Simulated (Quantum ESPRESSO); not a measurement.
**Dielectric function and optical constants of BeSe**

Aim: the dielectric function of BeSe, and the optical constants that follow from it. The cell comes from an older database entry, whose edges can differ from later determinations, mostly by under a per cent.

Main program and level: Quantum ESPRESSO 7.5; DFT, PBE, plane waves with norm-conserving potentials (PseudoDojo), scalar-relativistic, independent-particle optical response without local fields and without the non-local commutator.

The database entry behind the starting cell differs from later determinations by our own check (about 1.3 % short), so it need not match the best structure at ambient conditions.

### Step 1. The structure

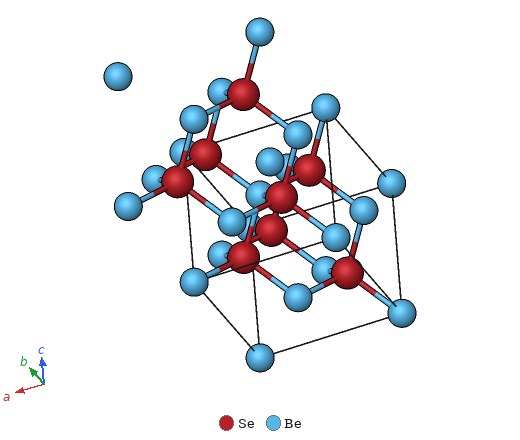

Start, viewed from a free direction; selenium red, beryllium blue. 1×2×1 cells are drawn. This picture shows the conventional cell, with its axes. Bonds to atoms that aren't drawn are left out. Some periodic images of atoms are drawn too.

### Step 2. Ground state

The self-consistent density comes first; it also tells whether there is a gap, which decides the occupations and the need for a Drude term.

This step: DFT, PBE, plane waves with norm-conserving potentials (PseudoDojo), scalar-relativistic, ground state (Quantum ESPRESSO 7.5).

scf.in reads:

```
&control
  calculation = 'scf'
  prefix = 'x'
  outdir = './tmp'
  pseudo_dir = './'
  verbosity = 'high'
/
&system
  ibrav = 0
  nat = 2
  ntyp = 2
  ecutwfc = 90
  occupations = 'smearing'
  smearing = 'fd'
  degauss = 0.003675
  nbnd = 14
/
&electrons
  conv_thr = 1e-09
  electron_maxstep = 100
/
ATOMIC_SPECIES
  Se 1.0 Se.upf
  Be 1.0 Be.upf
CELL_PARAMETERS angstrom
  0.000000000000 2.535000000000 2.535000000000
  2.535000000000 0.000000000000 2.535000000000
  2.535000000000 2.535000000000 0.000000000000
ATOMIC_POSITIONS crystal
  Se 0.750000000000 0.750000000000 0.750000000000
  Be 0.000000000000 0.000000000000 0.000000000000
K_POINTS automatic
  8 8 8 0 0 0
```

Run with:

```
mpirun -n 4 pw.x -nk 4 -in scf.in
```

Log:

```text
for quantum simulation of materials; please cite

     using ibrav=0 with symmetry is DISCOURAGED, use correct ibrav instead

     G-vector sticks info
     --------------------
     sticks:   dense  smooth     PW     G-vecs:    dense   smooth      PW
     Sum        1147    1147    337                25509    25509    4015

     Using Slab Decomposition

     bravais-lattice index     =            0
     lattice parameter (alat)  =       6.7747  a.u.
     unit-cell volume          =     219.8672 (a.u.)^3
     number of atoms/cell      =            2
     number of atomic types    =            2
     number of electrons       =        20.00
     number of Kohn-Sham states=           14
     kinetic-energy cutoff     =      90.0000  Ry
     charge density cutoff     =     360.0000  Ry
     scf convergence threshold =      1.0E-09
     mixing beta               =       0.7000
     number of iterations used =            8  plain     mixing
     Exchange-correlation= PBE
                           (   1   4   3   4   0   0   0)

     celldm(1)=   6.774727  celldm(2)=   0.000000  celldm(3)=   0.000000
     celldm(4)=   0.000000  celldm(5)=   0.000000  celldm(6)=   0.000000

     crystal axes: (cart. coord. in units of alat)
               a(1) = (   0.000000   0.707107   0.707107 )
               a(2) = (   0.707107   0.000000   0.707107 )
               a(3) = (   0.707107   0.707107   0.000000 )

     reciprocal axes: (cart. coord. in units 2 pi/alat)
               b(1) = ( -0.707107  0.707107  0.707107 )
               b(2) = (  0.707107 -0.707107  0.707107 )
               b(3) = (  0.707107  0.707107 -0.707107 )

     ./Se.upf
     Pseudo is Norm-conserving + core correction, Zval = 16.0
     Generated using ONCVPSP code by D. R. Hamann
     Using radial grid of 1214 points,  6 beta functions with:
                l(1) =   0
                l(2) =   0
                l(3) =   1
                l(4) =   1
                l(5) =   2
                l(6) =   2

     ./Be.upf
     Pseudo is Norm-conserving, Zval =  4.0
     Generated using ONCVPSP code by D. R. Hamann
     Using radial grid of 1358 points,  4 beta functions with:
                l(1) =   0
                l(2) =   0
                l(3) =   1
                l(4) =   1

     atomic species   valence    mass     pseudopotential
     Se               16.00     1.00000     Se( 1.00)
     Be                4.00     1.00000     Be( 1.00)

     24 Sym. Ops. (no inversion) found

                                    s                        frac. trans.

     [... symmetry matrices left out ...]
   Cartesian axes

     site n.     atom                  positions (alat units)
         1        Se     tau(   1) = (   1.0606602   1.0606602   1.0606602  )
         2        Be     tau(   2) = (   0.0000000   0.0000000   0.0000000  )

   Crystallographic axes

     site n.     atom                  positions (cryst. coord.)
         1        Se     tau(   1) = (  0.7500000  0.7500000  0.7500000  )
         2        Be     tau(   2) = (  0.0000000  0.0000000  0.0000000  )

     number of k points=    29  Fermi-Dirac smearing, width (Ry)=  0.0037
                       cart. coord. in units 2pi/alat
        k(    1) = (   0.0000000   0.0000000   0.0000000), wk =   0.0039062
        k(    2) = (   0.0883883   0.0883883  -0.0883883), wk =   0.0312500
        k(    3) = (   0.1767767   0.1767767  -0.1767767), wk =   0.0312500
        k(    4) = (   0.2651650   0.2651650  -0.2651650), wk =   0.0312500
        k(    5) = (  -0.3535534  -0.3535534   0.3535534), wk =   0.0156250
        k(    6) = (   0.1767767   0.0000000   0.0000000), wk =   0.0234375
        k(    7) = (   0.2651650   0.0883883  -0.0883883), wk =   0.0937500
        k(    8) = (   0.3535534   0.1767767  -0.1767767), wk =   0.0937500
        k(    9) = (  -0.2651650  -0.4419417   0.4419417), wk =   0.0937500
        k(   10) = (  -0.1767767  -0.3535534   0.3535534), wk =   0.0937500
        k(   11) = (  -0.0883883  -0.2651650   0.2651650), wk =   0.0937500
        k(   12) = (   0.0000000  -0.1767767   0.1767767), wk =   0.0468750
        k(   13) = (   0.3535534   0.0000000   0.0000000), wk =   0.0234375
        k(   14) = (   0.4419417   0.0883883  -0.0883883), wk =   0.0937500
        k(   15) = (  -0.1767767  -0.5303301   0.5303301), wk =   0.0937500
        k(   16) = (  -0.0883883  -0.4419417   0.4419417), wk =   0.0937500
[...]
cryst. coord.
[...]
k(   22) = (   0.1250000   0.2500000   0.3750000), wk =   0.0937500
        k(   23) = (   0.1250000   0.2500000  -0.5000000), wk =   0.1875000
        k(   24) = (   0.1250000   0.2500000  -0.3750000), wk =   0.0937500
        k(   25) = (   0.1250000   0.3750000  -0.5000000), wk =   0.0937500
        k(   26) = (   0.1250000   0.3750000  -0.3750000), wk =   0.1875000
        k(   27) = (   0.1250000   0.3750000  -0.2500000), wk =   0.0937500
        k(   28) = (   0.1250000  -0.5000000  -0.3750000), wk =   0.0468750
        k(   29) = (   0.2500000  -0.5000000  -0.2500000), wk =   0.0234375

     Dense  grid:    25509 G-vectors     FFT dimensions: (  45,  45,  45)

     Initial potential from superposition of free atoms

     starting charge      19.9998, renormalised to      20.0000
     Starting wfcs are   11 randomized atomic wfcs +    3 random wfcs

     Self-consistent Calculation

     iteration #  1     ecut=    90.00 Ry     beta= 0.70
     Davidson diagonalization with overlap

            54 MiB given to the printing process from OS
            25 MiB allocation reported by mallinfo(arena+hblkhd)
------------------
     ethr =  1.00E-02,  avg # of iterations =  4.3

     Threshold (ethr) on eigenvalues was too large:
     Diagonalizing with lowered threshold

     Davidson diagonalization with overlap

            58 MiB given to the printing process from OS
            28 MiB allocation reported by mallinfo(arena+hblkhd)
------------------
     ethr =  1.72E-04,  avg # of iterations =  2.9

     total energy              =    -270.49533992 Ry
     estimated scf accuracy    <       0.03541840 Ry

     iteration #  2     ecut=    90.00 Ry     beta= 0.70
     Davidson diagonalization with overlap

            67 MiB given to the printing process from OS
            32 MiB allocation reported by mallinfo(arena+hblkhd)
------------------
     ethr =  1.77E-04,  avg # of iterations =  1.3

     total energy              =    -270.49708418 Ry
     estimated scf accuracy    <       0.00124047 Ry

     iteration #  3     ecut=    90.00 Ry     beta= 0.70
     Davidson diagonalization with overlap

            68 MiB given to the printing process from OS
            33 MiB allocation reported by mallinfo(arena+hblkhd)
------------------
     ethr =  6.20E-06,  avg # of iterations =  4.3

     total energy              =    -270.49720168 Ry
     estimated scf accuracy    <       0.00003057 Ry

     iteration #  4     ecut=    90.00 Ry     beta= 0.70
     Davidson diagonalization with overlap

            69 MiB given to the printing process from OS
            34 MiB allocation reported by mallinfo(arena+hblkhd)
------------------
     ethr =  1.53E-07,  avg # of iterations =  2.0

     total energy              =    -270.49720694 Ry
     estimated scf accuracy    <       0.00000254 Ry

     iteration #  5     ecut=    90.00 Ry     beta= 0.70
     Davidson diagonalization with overlap

            70 MiB given to the printing process from OS
            34 MiB allocation reported by mallinfo(arena+hblkhd)
------------------
     ethr =  1.27E-08,  avg # of iterations =  2.0

     total energy              =    -270.49720755 Ry
     estimated scf accuracy    <       0.00000009 Ry

     iteration #  6     ecut=    90.00 Ry     beta= 0.70
     Davidson diagonalization with overlap

            71 MiB given to the printing process from OS
            35 MiB allocation reported by mallinfo(arena+hblkhd)
------------------
     ethr =  4.66E-10,  avg # of iterations =  2.2

     total energy              =    -270.49720757 Ry
     estimated scf accuracy    <          3.4E-09 Ry

     iteration #  7     ecut=    90.00 Ry     beta= 0.70
     Davidson diagonalization with overlap

            71 MiB given to the printing process from OS
            36 MiB allocation reported by mallinfo(arena+hblkhd)
------------------
     ethr =  1.72E-11,  avg # of iterations =  3.0

     End of self-consistent calculation

          k = 0.0000 0.0000 0.0000 (  3143 PWs)   bands (ev):

   -91.4328 -38.7120 -38.7120 -38.7120 -38.7043 -38.7043  -5.9558   8.1331
     8.1331   8.1331  12.8304  13.1574  13.1574  13.1575

     occupation numbers
     1.0000   1.0000   1.0000   1.0000   1.0000   1.0000   1.0000   1.0000
     1.0000   1.0000   0.0000   0.0000   0.0000   0.0000

          k = 0.0884 0.0884-0.0884 (  3170 PWs)   bands (ev):

   -91.4328 -38.7119 -38.7119 -38.7119 -38.7043 -38.7043  -5.7924   6.7689
     7.9070   7.9070  12.8658  13.5277  13.5277  14.5197

     occupation numbers
     1.0000   1.0000   1.0000   1.0000   1.0000   1.0000   1.0000   1.0000
     1.0000   1.0000   0.0000   0.0000   0.0000   0.0000

          k = 0.1768 0.1768-0.1768 (  3176 PWs)   bands (ev):

   -91.4328 -38.7117 -38.7115 -38.7115 -38.7043 -38.7043  -5.3456   4.5831
     7.4670   7.4670  12.7700  14.0943  14.0943  16.7822

     occupation numbers
     1.0000   1.0000   1.0000   1.0000   1.0000   1.0000   1.0000   1.0000
     1.0000   1.0000   0.0000   0.0000   0.0000   0.0000

          k = 0.2652 0.2652-0.2652 (  3163 PWs)   bands (ev):

   -91.4328 -38.7114 -38.7112 -38.7112 -38.7042 -38.7042  -4.7875   2.8419
     7.1192   7.1192  12.6760  14.1897  14.1897  18.1023

     occupation numbers
     1.0000   1.0000   1.0000   1.0000   1.0000   1.0000   1.0000   1.0000
     1.0000   1.0000   0.0000   0.0000   0.0000   0.0000

     [... further k points left out ...]

     the Fermi energy is     9.2910 ev

!    total energy              =    -270.49720757 Ry
     estimated scf accuracy    <          1.7E-10 Ry
     smearing contrib. (-TS)   =      -0.00000000 Ry
     internal energy E=F+TS    =    -270.49720757 Ry

     The total energy is F=E-TS. E is the sum of the following terms:
     one-electron contribution =    -152.58945592 Ry
     hartree contribution      =      76.34265394 Ry
     xc contribution           =     -53.37338203 Ry
     ewald contribution        =    -140.87702356 Ry

     convergence has been achieved in   7 iterations

     XML data file, charge density, pseudopotentials, collected wavefunctions

                                        0.00s GPU  (     242 calls)

=------------------------------------------------------------------------------=
   JOB DONE.
=------------------------------------------------------------------------------=
```

It took 7.3 s on 4 MPI ranks of Arm Neoverse V1, shared host; peak memory 0.07 GiB.

This step gave:

* total energy: -270.5 Ry
* gap on the k-mesh: 2.536 eV
* direct gap on the mesh: 4.697 eV

There is a gap, 2.54 eV on this mesh (points off the mesh can give less), so no carriers' term is needed.

(Part 1 of 3 ends here.)

[Machine, clock, banner and «Message from routine» lines are left out of the logs.]

[Logs are printed without paths, hosts, clocks, repeated set-up lines and the standing remarks that a program may print on its own settings, such as how far it seeks lower states.]

[Hosts, paths, dates, database ids (printed as entryN), source tags and the programs' standing remarks are cut or masked in the printed files.]
